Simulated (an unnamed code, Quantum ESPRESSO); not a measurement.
# Work function of V(100), 5 layers, one monolayer of Sn on bridge sites, part 4 of 6

Wanted: work functions and the surface dipole of V(100), 5 layers, one monolayer of Sn on bridge sites at several levels, with their cost.

Quantum ESPRESSO 7.5; plane-wave DFT, PBE, GBRV ultrasoft pseudopotentials; geometry and cross-check by the unnamed code with PAW datasets.

So far. Step 7 (Projections on atomic orbitals): The atomic orbitals miss 0.9 % of the occupied states; for empty states the projections can miss much more. Step 8 (Ground state: open boundaries by the effective …): More iterations help only where the error still falls; otherwise the mixing, the start or the set-up has to change.

### Step 9. Self-consistent run: vdW-DF-cx, GBRV ultrasoft

The geometry stays; functional or pseudopotentials change.

Level of this step: plane-wave DFT, vdW-DF-cx, GBRV ultrasoft pseudopotentials made under PBE (Quantum ESPRESSO 7.5). input_dft overrides the functional of the files.

Input file gbrv-vdw-df-cx.in:

```
&control
  prefix = 'gbrv-vdw-df-cx'
  outdir = './out'
  pseudo_dir = './pseudo'
  calculation = 'scf'
  tprnfor = .true.
/
&system
  ibrav = 0
  nat = 6
  ntyp = 2
  ecutwfc = 40
  ecutrho = 200
  input_dft = 'vdw-df-cx'
  occupations = 'smearing'
  smearing = 'mv'
  degauss = 0.02
  assume_isolated = 'esm'
  esm_bc = 'bc1'
/
&electrons
  conv_thr = 1e-07
  mixing_beta = 0.4
  electron_maxstep = 120
  mixing_mode = 'local-TF'
/
ATOMIC_SPECIES
  V   50.9415  v_pbe_v1.4.uspp.F.UPF
  Sn  118.7100  sn_pbe_v1.4.uspp.F.UPF
CELL_PARAMETERS angstrom
  3.02000000000000 0.00000000000000 0.00000000000000
  0.00000000000000 3.02000000000000 0.00000000000000
  0.00000000000000 0.00000000000000 25.04000000000000
ATOMIC_POSITIONS crystal
  V   0.000000000000 0.000000000000 -0.167485857749
  V   0.500000000000 0.500000000000 -0.107182343449
  V   0.000000000000 0.000000000000 -0.046878829049
  V   0.500000000000 0.500000000000 0.013183636974
  V   0.000000000000 0.000000000000 0.066157308379
  Sn  0.500000000000 0.000000000000 0.167485857749
K_POINTS automatic
  8 8 1 0 0 0
```

The run is started by

```
> OMP_NUM_THREADS=1 mpirun -n 4 pw.x -nk 4 -in gbrv-vdw-df-cx.in > gbrv-vdw-df-cx.out
```

What it wrote:

```text
[banner, memory and clock lines left out]
Program PWSCF v.7.5 starts
[citation notice left out]

[...]
Message from routine setup:
[...]
bravais-lattice index     =            0
     lattice parameter (alat)  =       5.7070  a.u.
     unit-cell volume          =    1541.1496 (a.u.)^3
     number of atoms/cell      =            6
     number of atomic types    =            2
     number of electrons       =        79.00
     number of Kohn-Sham states=           48
     kinetic-energy cutoff     =      40.0000  Ry
     charge density cutoff     =     200.0000  Ry
     scf convergence threshold =      1.0E-07
     mixing beta               =       0.4000
     number of iterations used =            8  local-TF  mixing
     Exchange-correlation= VDW-DF-CX
                           (   1   4  27   0   1   0   0)

     Effective Screening Medium Method
     Boundary Conditions: Vacuum-Slab-Vacuum
     total charge in unit cell        =   0.0000
     grid points for fit at edges     =        4

[...]
PseudoPot. # 1 for V  read from file:
     ./pseudo/v_pbe_v1.4.uspp.F.UPF
     Pseudo is Ultrasoft + core correction, Zval = 13.0
     Generated by new atomic code, or converted to UPF format
     Using radial grid of  853 points,  6 beta functions with:
                l(1) =   0
                l(2) =   0
                l(3) =   1
                l(4) =   1
                l(5) =   2
                l(6) =   2
     Q(r) pseudized with  8 coefficients,  rinner =    1.100   1.100   1.100
                                                       1.100   1.100

     PseudoPot. # 2 for Sn read from file:
     ./pseudo/sn_pbe_v1.4.uspp.F.UPF
     Pseudo is Ultrasoft + core correction, Zval = 14.0
     Generated by new atomic code, or converted to UPF format
     Using radial grid of  891 points,  6 beta functions with:
                l(1) =   0
                l(2) =   0
                l(3) =   1
                l(4) =   1
                l(5) =   2
                l(6) =   2
     Q(r) pseudized with  8 coefficients,  rinner =    1.350   1.350   1.350
                                                       1.350   1.350

     atomic species   valence    mass     pseudopotential
     V                13.00    50.94150     V ( 1.00)
     Sn               14.00   118.71000     Sn( 1.00)

      4 Sym. Ops. (no inversion) found

[...]
number of k points=    25  Marzari-Vanderbilt smearing, width (Ry)=  0.0200
[...]
Dense  grid:    73577 G-vectors     FFT dimensions: (  25,  25, 216)

     Smooth grid:    52827 G-vectors     FFT dimensions: (  24,  24, 192)

     Check: negative core charge=   -0.000003

     Initial potential from superposition of free atoms

     starting charge      77.9938, renormalised to      79.0000

     negative rho (up, down):  6.648E-03 0.000E+00

     %%%%%%%%%%%%%%%%%%%%%%%%%%%%%%%%%%%%%%%%%%%%%%%%%%%%%%%%%%%%%%%%%%%%%%%%
     %                                                                      %
     % You are using vdW-DF, which was implemented by the Thonhauser group. %
     % possible and the two reviews that describe the various versions:     %
     %                                                                      %
     %                                                                      %
     % If you are calculating stress with vdW-DF, please also cite:         %
     %                                                                      %
     %                                                                      %
     %%%%%%%%%%%%%%%%%%%%%%%%%%%%%%%%%%%%%%%%%%%%%%%%%%%%%%%%%%%%%%%%%%%%%%%%

     %%%%%%%%%%%%%%%%%%%%%%%%%%%%%%%%%%%%%%%%%%%%%%%%%%%%%%%%%%%%%%%%%%%%%%%%
     %                                                                      %
     %  vdW-DF NEWS:                                                        %
     %                                                                      %
     %  * vdW-DF3 is now available. DOI: 10.1021/acs.jctc.0c00471           %
     %    use with input_dft = 'vdW-DF3-opt1' or 'vdW-DF3-opt2'             %
     %                                                                      %
     %  * Unscreened and range-separated hybrid vdW-DF-cx functionals       %
     %    DOI: 10.1063/1.4986522 and 10.1088/1361-648X/ac2ad2               %
     %    use with input_dft = 'vdW-DF-cx0'    and 'vdW-DF-ahcx'            %
     %  * Unscreened and range-separated hybrid vdW-DF2-b86r functionals    %
     %    DOI: 10.1063/1.4986522 and DOI: 10.1103/PhysRevX.12.041003        %
     %    use with input_dft = 'vdW-DF2-br0' and 'vdW-DF2-ahbr'             %
     %                                                                      %
     %%%%%%%%%%%%%%%%%%%%%%%%%%%%%%%%%%%%%%%%%%%%%%%%%%%%%%%%%%%%%%%%%%%%%%%%

     Starting wfcs are   59 randomized atomic wfcs

     Self-consistent Calculation

     iteration #  1     ecut=    40.00 Ry     beta= 0.40
     Davidson diagonalization with overlap
     c_bands:  3 eigenvalues not converged
     c_bands:  4 eigenvalues not converged
     c_bands:  4 eigenvalues not converged
     c_bands:  5 eigenvalues not converged
     c_bands:  3 eigenvalues not converged
     c_bands:  1 eigenvalues not converged
     ethr =  1.00E-02,  avg # of iterations = 39.8

     negative rho (up, down):  2.265E+00 0.000E+00

     total energy              =     112.88587789 Ry
     estimated scf accuracy    <    4521.44712502 Ry

     iteration #  2     ecut=    40.00 Ry     beta= 0.40
[...]
negative rho (up, down):  7.964E-01 0.000E+00

[...]
total energy              =    -584.80016502 Ry
     estimated scf accuracy    <   17272.35863300 Ry

     iteration #  3     ecut=    40.00 Ry     beta= 0.40
[...]
c_bands:  5 eigenvalues not converged
     c_bands:  5 eigenvalues not converged
[...]
negative rho (up, down):  7.890E-01 0.000E+00

[...]
total energy              =    -855.97720501 Ry
     estimated scf accuracy    <     380.12833744 Ry

     iteration #  4     ecut=    40.00 Ry     beta= 0.40
[...]
c_bands:  4 eigenvalues not converged
     c_bands:  2 eigenvalues not converged
     c_bands:  3 eigenvalues not converged
     c_bands:  3 eigenvalues not converged
     c_bands:  1 eigenvalues not converged
[...]
negative rho (up, down):  6.757E-01 0.000E+00

[...]
total energy              =    -904.46585864 Ry
     estimated scf accuracy    <     458.93155614 Ry

     iteration #  5     ecut=    40.00 Ry     beta= 0.40
[...]
negative rho (up, down):  6.749E-01 0.000E+00

[...]
total energy              =    -904.88278557 Ry
     estimated scf accuracy    <     465.74340902 Ry

     iteration #  6     ecut=    40.00 Ry     beta= 0.40
[...]
negative rho (up, down):  9.473E-01 0.000E+00

[...]
total energy              =    -915.15384738 Ry
     estimated scf accuracy    <     468.50470607 Ry

[...]
iteration # 90     ecut=    40.00 Ry     beta= 0.40
[...]
negative rho (up, down):  8.014E-03 0.000E+00

[...]
total energy              =    -883.89550700 Ry
     estimated scf accuracy    <       0.00000076 Ry

     iteration # 91     ecut=    40.00 Ry     beta= 0.40
[...]
negative rho (up, down):  8.013E-03 0.000E+00

[...]
total energy              =    -883.89550542 Ry
     estimated scf accuracy    <       0.00000066 Ry

     iteration # 92     ecut=    40.00 Ry     beta= 0.40
[...]
negative rho (up, down):  8.015E-03 0.000E+00

[...]
total energy              =    -883.89549921 Ry
     estimated scf accuracy    <       0.00000013 Ry

     iteration # 93     ecut=    40.00 Ry     beta= 0.40
[...]
negative rho (up, down):  8.010E-03 0.000E+00

[...]
End of self-consistent calculation

          k = 0.0000 0.0000 0.0000 (  6563 PWs)   bands (ev):

   -68.4156 -68.1384 -67.9925 -67.8471 -67.6482 -42.3495 -42.2329 -42.2302
   -42.0737 -42.0435 -42.0141 -41.9767 -41.8425 -41.8368 -41.7428 -41.5927
   -41.5898 -41.4731 -41.3500 -41.3491 -25.6839 -25.4608 -25.2848 -25.2700
   -25.2430 -14.0142 -10.4018  -9.0961  -7.7112  -7.1766  -7.0447  -6.8057
    -6.4277  -5.7448  -5.0516  -4.3017  -4.0613  -4.0611  -3.9925  -3.8907
    -3.8776  -3.6313  -3.6091  -3.5292  -3.4606  -2.6609  -2.6438  -2.6344

          k = 0.0000 0.1250 0.0000 (  6559 PWs)   bands (ev):

   -68.4118 -68.1311 -67.9853 -67.8498 -67.6536 -42.3551 -42.2613 -42.2246
   -42.1151 -42.0659 -41.9962 -41.9475 -41.8996 -41.8289 -41.6938 -41.6210
   -41.5979 -41.4493 -41.3675 -41.3648 -25.6469 -25.4413 -25.2907 -25.2831
   -25.2600 -13.7583 -10.1061  -8.8405  -7.5387  -7.0371  -6.8729  -6.7216
    -6.2693  -5.6057  -5.1073  -4.4103  -4.4019  -4.2861  -4.1531  -3.9374
    -3.8486  -3.7980  -3.7052  -3.1299  -3.0871  -2.9610  -2.7338  -2.2375

[...]
the Fermi energy is    -4.2917 ev

!    total energy              =    -883.89552572 Ry
     estimated scf accuracy    <       0.00000002 Ry
     smearing contrib. (-TS)   =       0.00044526 Ry
     internal energy E=F+TS    =    -883.89597099 Ry

     The total energy is F=E-TS. E is the sum of the following terms:
     one-electron contribution =   14466.87478531 Ry
     hartree contribution      =   -7250.50740248 Ry
     xc contribution           =    -140.25316126 Ry
     ewald contribution        =   -7960.01019256 Ry

     convergence has been achieved in  93 iterations

     negative rho (up, down):  8.010E-03 0.000E+00

     Forces acting on atoms (cartesian axes, Ry/au):

     atom    1 type  1   force =     0.00000000    0.00000000    0.06054438
     atom    2 type  1   force =     0.00000000    0.00000000   -0.03769492
     atom    3 type  1   force =     0.00000000    0.00000000   -0.00837179
     atom    4 type  1   force =     0.00000000    0.00000000    0.00158864
     atom    5 type  1   force =     0.00000000    0.00000000   -0.01012998
     atom    6 type  2   force =     0.00000000    0.00000000   -0.00606939

     Total force =     0.072791     Total SCF correction =     0.000697

[...]
```

Hardware: 4 MPI ranks of Arm Neoverse V2, shared host.

Numbers from this step:

* free energy: -12026.0113 eV
* Fermi energy: -4.292 eV
* vacuum line at the lower end of the cell, over the Fermi level: 3.975 eV
* vacuum line at the upper end of the cell, over the Fermi level: 4.608 eV

The potential energy, planar mean oscillates, so the rows of the table below give means over windows of 1.51 Å about each position, cut where the curve ends. Its maxima inside the range that stand out by 2 % of the span (Å: eV): -3.5: -5.88, -2.0: -5.88, -0.5: -5.97, 0.9: -8.94, 2.9: 0.926. Its minima: -4.2: -14.2, -2.7: -13.9, -1.2: -14.0, 0.3: -14.1, 1.6: -14.4, 4.2: -16.8.

Electrostatic potential energy of an electron; zero at the Fermi level. Potential energy, planar mean against z; means over each step:

```csv
z (Å),"potential energy, planar mean (eV)"
-11.76,3.98
-10.25,3.98
-8.74,3.97
-7.23,3.88
-5.72,2.12
-4.21,-9.57
-2.71,-9.90
-1.20,-9.99
0.31,-10.6
1.82,-9.25
3.33,-5.07
4.85,-6.98
6.35,4.15
7.86,4.60
9.37,4.61
10.88,4.61
12.39,4.61
```

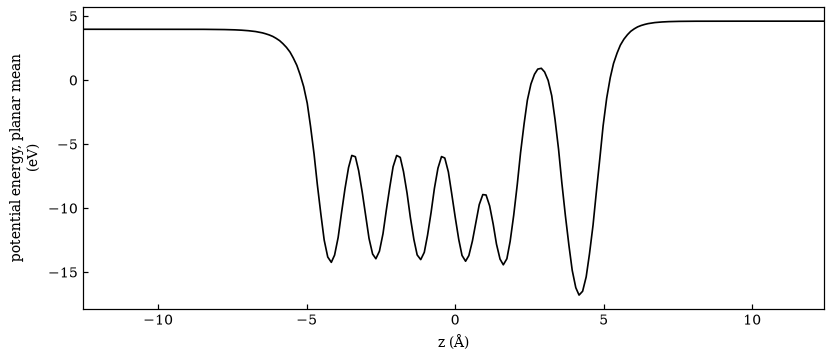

Potential energy, planar mean, plotted against z.

The vacuum levels are read from the outermost 0.7 Å of the cell on either side.

(Continued in part 5 of 6.)

[Logs are printed without paths, hosts, clocks, repeated set-up lines and the standing remarks that a program may print on its own settings, such as how far it seeks lower states.]

[Hosts, paths, dates, database ids (printed as entryN), source tags and the programs' standing remarks are cut or masked in the printed files.]

[Maps of the electrostatic potential energy from the unnamed code leave out the sawtooth potential of an applied field or a dipole correction, so their vacuum need not be flat; planar profiles and work functions include it.]
